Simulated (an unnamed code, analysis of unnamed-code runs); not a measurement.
**Spin states of V_Sr in SrAl2S4 (Cccm)**

Aim: which arrangement of moments on the neighbours of V_Sr in SrAl2S4 (Cccm) lies lowest at charge 0? Model: a cell of 56 host atoms with 1 Sr taken out, one relaxed structure.

Main program and level: unnamed code; plane-wave PAW DFT, PBEsol; single point of a defect supercell from a chosen pattern of moments, total moment held.

### Step 1. The starting structure

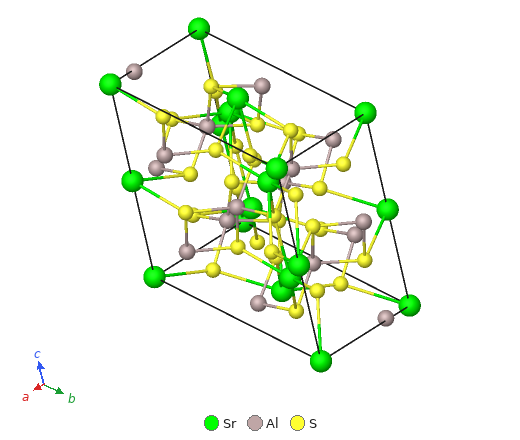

Start, viewed slightly off an axis; strontium green, aluminium light grey, sulfur yellow. Bonds to atoms that aren't drawn are left out. Some periodic images of atoms are drawn too.

The cell holds 55 atoms: 7 Sr, 16 Al and 32 S. Cell: a = 14.695 Å, b = 11.978 Å, c = 11.937 Å, α = 75.8°, β = 52.2°, γ = 52.0°. It derives from SrAl2S4 (space group Cccm). Nearest the centre at fractional (0.875, 0.375, 0.125): S37 at 3.09 Å, S34 at 3.09 Å, S30 at 3.09 Å, S26 at 3.10 Å, S42 at 3.14 Å, S46 at 3.14 Å, S43 at 3.14 Å, S44 at 3.15 Å.

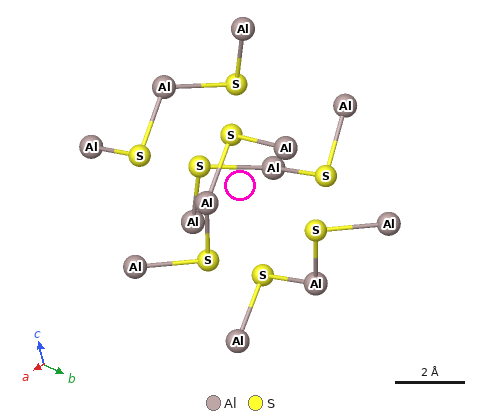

The atoms within 5 Å of the centre. A ring marks the centre wherever it is empty.

The cell's shortest repeat is 11.8 Å.

### Step 2. The first start

Dangling bonds can carry their moments parallel or opposed, and an SCF tends to stay where it starts, so several patterns are tried without symmetry.

Starting moments of +1, −1 or 0 μB sit on S37, S34, S30 and S26; their sum is held.

Input file signs.q0_M2.pbesol.0/input.yaml:

```yaml
crystal:
  lattice:
    - [0.0, 10.36681709, 10.41477452]
    - [5.91708563, 0.0, 10.41477452]
    - [5.91708563, 10.36681709, 0.0]
  atoms:
    - { symbol: Sr, position: [0.37603999221, 0.87513583931, 0.12390160786] }
    - { symbol: Sr, position: [0.37499055916, 0.87459377548, 0.62502699994] }
    - { symbol: Sr, position: [0.87401590541, 0.37402793673, 0.62583400444] }
    - { symbol: Sr, position: [0.12508649607, 0.62454045291, 0.37500002943] }
    - { symbol: Sr, position: [0.12398446549, 0.62336681091, 0.87592669254] }
    - { symbol: Sr, position: [0.62592796194, 0.1258679639, 0.37399357907] }
    - { symbol: Sr, position: [0.62499393272, 0.12460463063, 0.87499850841] }
    - { symbol: Al, position: [0.11940156686, 0.88211759209, 0.11997345981] }
    - { symbol: Al, position: [0.11801297983, 0.88074611565, 0.61990743469] }
    - { symbol: Al, position: [0.62695298691, 0.38072177487, 0.11921022236] }
    - { symbol: Al, position: [0.61752967444, 0.38109267315, 0.61901088556] }
    - { symbol: Al, position: [0.38293654831, 0.61945076546, 0.37759336743] }
    - { symbol: Al, position: [0.38086312065, 0.61749313574, 0.88105161397] }
    - { symbol: Al, position: [0.88077282402, 0.12610809266, 0.37324536419] }
    - { symbol: Al, position: [0.88166132174, 0.1172162741, 0.8817206638] }
    - { symbol: Al, position: [0.36988690888, 0.13054756489, 0.36811364848] }
    - { symbol: Al, position: [0.36899930242, 0.13156671668, 0.8674589078] }
    - { symbol: Al, position: [0.86991984301, 0.62770361505, 0.36935044562] }
    - { symbol: Al, position: [0.86919814811, 0.62245161903, 0.87690674766] }
    - { symbol: Al, position: [0.12316943078, 0.36908516141, 0.13071466044] }
    - { symbol: Al, position: [0.12758200812, 0.36932706768, 0.63295632809] }
    - { symbol: Al, position: [0.6316331707, 0.86864360536, 0.13172891555] }
    - { symbol: Al, position: [0.63104609227, 0.86977754694, 0.63080011869] }
    - { symbol: S, position: [0.32432123344, 0.67482738648, 0.09100885252] }
    - { symbol: S, position: [0.32250785015, 0.67610813055, 0.59101387977] }
    - { symbol: S, position: [0.82702714274, 0.17100955329, 0.09052372969], spin: 0.0 }
    - { symbol: S, position: [0.82421265835, 0.17663658478, 0.58751285558] }
    - { symbol: S, position: [0.17523431244, 0.82401465366, 0.40928670214] }
    - { symbol: S, position: [0.17638929004, 0.82219931652, 0.90992458016] }
    - { symbol: S, position: [0.67184619645, 0.32679367338, 0.41062220244], spin: 1.0 }
    - { symbol: S, position: [0.67686427994, 0.32371171493, 0.91154250149] }
    - { symbol: S, position: [0.33745110873, 0.16089659556, 0.07417266974] }
    - { symbol: S, position: [0.34094147268, 0.15961996277, 0.57261253865] }
    - { symbol: S, position: [0.84045587701, 0.66066197858, 0.07705580763], spin: 0.0 }
    - { symbol: S, position: [0.84101880916, 0.65903136628, 0.57422855028] }
    - { symbol: S, position: [0.15931242019, 0.34068731023, 0.42524817108] }
    - { symbol: S, position: [0.16060449561, 0.33993029782, 0.9217735761], spin: 1.0 }
    - { symbol: S, position: [0.65987701486, 0.84071967229, 0.42637010749] }
    - { symbol: S, position: [0.66148862587, 0.83720101586, 0.92687952277] }
    - { symbol: S, position: [0.41699615797, 0.91863777351, 0.33216745448] }
    - { symbol: S, position: [0.41917720807, 0.91679719751, 0.83156135883] }
    - { symbol: S, position: [0.91494420928, 0.41689998566, 0.33782128947] }
    - { symbol: S, position: [0.91680518911, 0.41443408017, 0.83022705243] }
    - { symbol: S, position: [0.0878095451, 0.07949790099, 0.16495322227] }
    - { symbol: S, position: [0.0821447588, 0.08139023076, 0.66711471044] }
    - { symbol: S, position: [0.5803005006, 0.58776876947, 0.16689291674] }
    - { symbol: S, position: [0.58153891529, 0.58166025988, 0.6691452148] }
    - { symbol: S, position: [0.08201905764, 0.57933405624, 0.16701420776] }
    - { symbol: S, position: [0.07947253906, 0.58129487635, 0.6714703714] }
    - { symbol: S, position: [0.58239564111, 0.08294338782, 0.16706092091] }
    - { symbol: S, position: [0.58329475786, 0.08232392947, 0.66706030335] }
    - { symbol: S, position: [0.42150477561, 0.41703263992, 0.32948310624] }
    - { symbol: S, position: [0.41705804596, 0.41650154081, 0.83325604617] }
    - { symbol: S, position: [0.91702857439, 0.92077272128, 0.33202416613] }
    - { symbol: S, position: [0.9170380699, 0.91679121791, 0.83245945826] }
  host:
    repeats: [1, 1, 1]
    atoms:
      - { symbol: Sr, position: [0.375, 0.875, 0.125] }
      - { symbol: Sr, position: [0.375, 0.875, 0.625] }
      # ... 54 more atoms of the perfect host
  symmetry: { detect: false }
basis:
  ecutwfc: 420
  xc_grid: 2
hamiltonian:
  xc: pbesol
kpoints:
  mp_grid: { grid: [1, 1, 1] }
magnetization:
  spin_polarized: true
  initial_magnetization: 2
  spin_locking: { lock_magnetization: hard }
scf:
  occupations: { method: fermi_dirac, width: 0.01 }
  max_iter: 100
  lower_state_search: "off"
output:
  forces: true
```

Started as:

```
$ dft run input.yaml --threads 4 --pin off --max-ram 7536MiB --backend cpu --events-out ev --progress --plain --runs-dir out
```

Numbers of over 12 decimals in the logs are rounded to 6 here.

Output:

```text
[... repeated set-up lines and file paths are left out, and long positions are rounded to six places ...]
Engine: dft, aarch64-unknown-linux-gnu
Pseudopotentials: kind: paw
Pseudopotential: Sr, paw, valence charge 10, recommended cutoff 420 eV (normal), Sr.paw
Pseudopotential: Al, paw, valence charge 3, recommended cutoff 420 eV (normal), Al.paw
Pseudopotential: S, paw, valence charge 6, recommended cutoff 420 eV (normal), S.paw
Functional definition: PBEsol
  exchange = pbesol_x
  correlation = pbesol_c
Crystal: 55 atoms, lattice volume = 1277.713 Å³
Basis set: ecut = 420 eV, 24919 PW (Γ), exchange–correlation on 200×162×160 points (8 copies of the dense FFT grid, shifted against one another)
Bands: 211, of which v1, the nominal top of the filled ones, is band 155 counted from 1 (154 counted from 0)
Symmetry: 1 space group operations
k-points: 1
Non-local potential: Sr, projectors of the file, l = 0: 3, l = 1: 2, l = 2: 2
Non-local potential: Al, projectors of the file, l = 0: 2, l = 1: 2, l = 2: 1
Non-local potential: S, projectors of the file, l = 0: 2, l = 1: 2, l = 2: 2
PAW form: soft (Blöchl's): semilocal exchange-correlation on the pseudo side does not see the compensation charge
PAW frozen core: Sr, regenerated for the run's functional, and the local potential with it (the file was generated under x = pbe(κ = 0.804, μ = 0.219515), c = pbe(β = 0.066725))
PAW frozen core: Al, regenerated for the run's functional, and the local potential with it (the file was generated under x = pbe(κ = 0.804, μ = 0.219515), c = pbe(β = 0.066725))
PAW frozen core: S, regenerated for the run's functional, and the local potential with it (the file was generated under x = pbe(κ = 0.804, μ = 0.219515), c = pbe(β = 0.066725))
PAW one-centre angular grid: Sr, 110 points (default); XC on 64 Gauss nodes
PAW one-centre angular grid: Al, 110 points (default); XC on 64 Gauss nodes
PAW one-centre angular grid: S, 110 points (default); XC on 64 Gauss nodes
Initial density: superposition of atomic densities (chi_scale 0.1, normalization cell, long waves kept (reshape's long-wave potential 0.23 eV rms))
Starting moments: Σ|m| = 2 μB on 2 of 55 sites
Initial wavefunctions: pseudopotential atomic-orbital guess
Functional: x = pbesol(κ = 0.804, μ = 0.123457), c = pbesol(β = 0.046)
SCF iter   1: F=—  HF=-61241.789905 eV  |F-HF|=—  |Δ(HF+E_count)|=         —  Δρ=1.93e-2 (↑1.93e-2 ↓1.93e-2)  dr2=3.90e1  dr2_m=1.50e-1  M=2.000 μB ∫|m|=2.078 μB  β_m=0.30  ethr=3.10e-3  ⟨swp⟩=9.0  Hψ=2478  notcnv=0  defer=13
preconditioner: auto → Resta (q_TF=auto, 2.155 Å⁻¹)  ε∞=4.3  [insulator: Δε(μ)=0.201 eV  Ē_g=9.129 eV  σ=0.010 eV  W_gap=1.00  n_scr=192 (ndim 8)  ℏωp=16.6 eV  f_vac=0.010  D(μ)=0.01/eV (n_scr^D=0)  ε∞_Penn≈4.3]
spin=Collinear: Resta preconditioning applied to the charge; magnetization (m = ρ↑ − ρ↓) channel mixes plain (no charge-response kernel on spin).
SCF iter   2: F=—  HF=-61235.210591 eV  |F-HF|=—  |Δ(HF+E_count)|=    6.58e0  Δρ=1.45e-2 (↑1.36e-2 ↓1.45e-2)  dr2=1.78e1  dr2_m=2.41e-1  M=2.000 μB ∫|m|=2.146 μB  β_m=0.57  ethr=3.10e-3  ⟨swp⟩=4.0  Hψ=817  notcnv=0  defer=94
SCF iter   3: F=—  HF=-61230.598358 eV  |F-HF|=—  |Δ(HF+E_count)|=    4.61e0  Δρ=1.15e-2 (↑4.85e-3 ↓1.15e-2)  dr2=8.20e0  dr2_m=2.35e-1  M=2.000 μB ∫|m|=2.187 μB  β_m=0.49  ethr=3.10e-3  ⟨swp⟩=4.0  Hψ=1171  notcnv=0  defer=96
SCF iter   4: F=—  HF=-61229.423559 eV  |F-HF|=—  |Δ(HF+E_count)|=    1.17e0  Δρ=3.93e-3 (↑2.27e-3 ↓3.93e-3)  dr2=8.33e-1  dr2_m=2.65e-2  M=2.000 μB ∫|m|=2.147 μB  β_m=0.75  ethr=2.65e-3  ⟨swp⟩=3.0  Hψ=366  notcnv=0  defer=96
SCF iter   5: F=—  HF=-61229.497744 eV  |F-HF|=—  |Δ(HF+E_count)|=   7.42e-2  Δρ=4.55e-3 (↑1.12e-3 ↓4.55e-3)  dr2=1.21e0  dr2_m=4.87e-2  M=2.000 μB ∫|m|=2.176 μB  β_m=0.59  ethr=2.69e-4  ⟨swp⟩=3.0  Hψ=698  notcnv=0  defer=102
[...]
SCF iter  10: F=—  HF=-61229.405948 eV  |F-HF|=—  |Δ(HF+E_count)|=   1.20e-3  Δρ=7.51e-5 (↑3.35e-5 ↓7.51e-5)  dr2=4.23e-4  dr2_m=1.20e-5  M=2.000 μB ∫|m|=2.153 μB  β_m=0.67  ethr=4.14e-7  ⟨swp⟩=3.0  Hψ=521  notcnv=0  defer=102
SCF iter  11: F=—  HF=-61229.406402 eV  |F-HF|=—  |Δ(HF+E_count)|=   4.54e-4  Δρ=9.68e-5 (↑1.86e-5 ↓9.68e-5)  dr2=5.89e-4  dr2_m=2.39e-5  M=2.000 μB ∫|m|=2.153 μB  β_m=0.52  ethr=1.37e-7  ⟨swp⟩=2.0  Hψ=518  notcnv=0  defer=102
SCF iter  12: F=—  HF=-61229.406451 eV  |F-HF|=—  |Δ(HF+E_count)|=   4.94e-5  Δρ=1.56e-5 (↑1.15e-5 ↓1.56e-5)  dr2=1.70e-5  dr2_m=3.24e-7  M=2.000 μB ∫|m|=2.153 μB  β_m=0.67  ethr=1.37e-7  ⟨swp⟩=2.0  Hψ=401  notcnv=0  defer=102
SCF iter  13: F=—  HF=-61229.407617 eV  |F-HF|=—  |Δ(HF+E_count)|=   1.17e-3  Δρ=8.27e-6 (↑4.27e-6 ↓8.27e-6)  dr2=3.85e-6  dr2_m=1.37e-7  M=2.000 μB ∫|m|=2.153 μB  β_m=0.68  ethr=5.50e-9  ⟨swp⟩=2.0  Hψ=711  notcnv=0  defer=102
SCF iter  14: F=—  HF=-61229.407620 eV  |F-HF|=—  |Δ(HF+E_count)|=   2.35e-6  Δρ=4.24e-6 (↑1.62e-6 ↓4.24e-6)  dr2=8.69e-7  dr2_m=3.98e-8  M=2.000 μB ∫|m|=2.153 μB  β_m=0.62  ethr=1.24e-9  ⟨swp⟩=2.0  Hψ=510  notcnv=0  defer=102
SCF iter  15: F=—  HF=-61229.407620 eV  |F-HF|=—  |Δ(HF+E_count)|=   1.33e-7  Δρ=2.92e-6 (↑9.48e-7 ↓2.92e-6)  dr2=4.21e-7  dr2_m=1.95e-8  M=2.000 μB ∫|m|=2.153 μB  β_m=0.52  ethr=2.80e-10  ⟨swp⟩=2.0  Hψ=490  notcnv=0  defer=102
iter 16 did not close the SCF: its close was put off for a magnetic moment that had not settled (scf_convergence_deferred on its scf_iter line)
SCF iter  16: F=-61229.407620 eV  HF=-61229.407620 eV  |F-HF|=1.30e-8  |Δ(HF+E_count)|=   1.98e-8  Δρ=7.10e-7 (↑5.38e-7 ↓7.10e-7)  dr2=2.48e-8  dr2_m=1.12e-9  M=2.000 μB ∫|m|=2.153 μB  β_m=0.66  ethr=3.23e-11  ⟨swp⟩=2.0  Hψ=1154  notcnv=0
SCF iter  17: F=-61229.407620 eV  HF=-61229.407620 eV  |F-HF|=2.62e-9  |Δ(HF+E_count)|=   2.16e-8  Δρ=2.62e-7 (↑1.70e-7 ↓2.62e-7)  dr2=3.11e-9  dr2_m=1.57e-10  M=2.000 μB ∫|m|=2.153 μB  ethr=8.01e-12  ⟨swp⟩=2.0  Hψ=1046  notcnv=0
SCF 1 converged in 17 iterations: F = -61229.407620 eV  dr2 = 3.11e-9
[...]
SCF converged after 17 iterations
Stability checked in part: among states of this total moment the steps that led to this state did not find it unstable. No probe was made; neither looks for a lower state of another moment (fixed_total_moment; see scf.lower_state_search)
Magnetization: 2.0000 μB (156.0000 up, 154.0000 down)
Absolute magnetization: 2.1510 μB (∫|ρ↑−ρ↓|, with the PAW one-centre terms)
Spin contamination: 0.0014 ħ² per cell (⟨S²⟩ above its minimum at these occupations)
Per-site moments (μB) at R_I (Å): [(0.0039522, 1.265381), (0.00184479, 1.273171), (0.00394172, 1.265226), [... 52 left out ...]
Free energy (F): -61229.407620 eV
Harris-Foulkes:  -61229.407620 eV  (|F-HF|=2.62e-9)
Internal energy: -61229.403246 eV  (E = F + TS)
E sigma→0 (E₀):  -61229.405433 eV
Entropy (-TS):   -0.004374 eV (-0.080 meV/atom)
Fermi energy:    4.124437 (↑ 5.999427, ↓ 4.124266) eV
--- Per-component energies (eV) ---
  E_band       = -979.013668
  E_kinetic    = 5531.494082
  E_local      = -10101.216170  (includes V_loc(G=0)·N_el)
  E_nonlocal   = 2500.211028
  E_hartree    = 3007.147999
  E_xc         = -4923.657990
  E_vxc        = -4413.199834  (∫ρ·V_xc dr)
  E_paw        = -44482.890289  (= ΣΔE_a)
  E_vpaw       = -510.599044  (= ΣTr[D̂ρ^β])
  E_aug_tail   = 0.000001  (compensation charges beyond the density's cutoff)
  E_ewald      = -12763.720941
  E_core_change = 3.229034  (= ΣΔE_core)
  E_smearing   = -0.004374  (= −TS)
  E_closure    = 0.000000  (closes the sum)
  Σ components = -61229.407620   (vs F -61229.407620, Δ=0.00e0)
--- Forces (eV/Å), atoms counted from 1 ---
  atom   1  Sr     0.00205765    -0.00208128    -0.00008985
  atom   2  Sr     0.00011642    -0.00048222    -0.00048121
  [... 16 atoms left out ...]
  atom  19  Al     0.00162001    -0.00285523    -0.00081724
  atom  20  Al    -0.00161256     0.00181306     0.00090173
  [... 5 atoms left out ...]
  atom  26  S      0.00065145    -0.00037217     0.00025701
  [... 3 atoms left out ...]
  atom  30  S     -0.00035156     0.00084989    -0.00043366
  [... 3 atoms left out ...]
  atom  34  S     -0.00026459     0.00028629     0.00044843
  [... 2 atoms left out ...]
  atom  37  S      0.00044486    -0.00027409     0.00067391
  [... 4 atoms left out ...]
  atom  42  S     -0.00084732    -0.00097867    -0.00132514
  atom  43  S      0.00057899     0.00097952    -0.00035830
  atom  44  S      0.00039888     0.00056782     0.00095152
  [... 1 atom left out ...]
  atom  46  S     -0.00105919     0.00015432    -0.00097722
  [... 9 atoms left out ...]
  max |Σ_I F_I| component: 2.03e-5 eV/Å
```

Elapsed: 19 s, on 4 threads of Arm Neoverse V2, shared host; peak memory 2 GiB.

### Step 3. All starts

The runs differ in the starting moments and the total held.

```tsv
functional	start	total (μB)	E = F + TS over the lowest (eV)	S37	S34	S30	S26	∫|m| (μB)
PBEsol	1 0 1 0	2	0.000	0.08	0.08	0.08	0.08	2.15
PBEsol	1 -1 1 -1	0	0.000	-0.06	0.07	0.06	-0.07	1.78
PBEsol	1 0 0 1	2	0.000	0.08	0.08	0.08	0.08	2.15
PBEsol	1 1 1 -1	2	0.000	0.08	0.08	0.08	0.08	2.15
PBEsol	0 1 -1 0	0	0.000	-0.06	0.07	0.06	-0.07	1.78
PBEsol	1 -1 0 0	0	0.000	0.06	-0.07	-0.06	0.07	1.78
PBEsol	-1 1 1 1	2	0.000	0.08	0.08	0.08	0.08	2.15
PBEsol	1 1 1 1	4	3.802	0.10	0.11	0.10	0.11	4.08
```

### Step 4. What came out

- lowest total moment (PBEsol): 2 μB
- next total moment (PBEsol): 0 μB, 0.000 eV higher

What this shows: Under PBEsol the 8 starts end in 2 distinct energies; a total of 2 μB lies lowest, 0.000 eV under 0 μB. A zero total with opposed moments is a broken-symmetry state, not a pure singlet. In the lowest state the spheres of these neighbours hold 0.32 of the 2 μB, so most of the spin lies outside them or farther off. All runs stand on the structure relaxed at a total moment of 2 μB, which favours that state; relaxing each could change the order of states within some tenths of an eV. The smearing term reaches 10 meV, since levels at the Fermi energy are partly filled, so differences of that size aren't settled. What this leaves open: sampling at the zone centre alone can move energies of charged and open-shell states by tenths of an eV or more in cells of this size; PBEsol makes the gap too small and tends to spread out bound carriers.

[Logs are printed without paths, hosts, clocks, repeated set-up lines and the standing remarks that a program may print on its own settings, such as how far it seeks lower states.]

[Hosts, paths, dates, database ids (printed as entryN), source tags and the programs' standing remarks are cut or masked in the printed files.]

[For some hosts the program warned that the k-mesh of the response run may be too coarse for force constants and the static dielectric constant; such warnings are not shown here.]
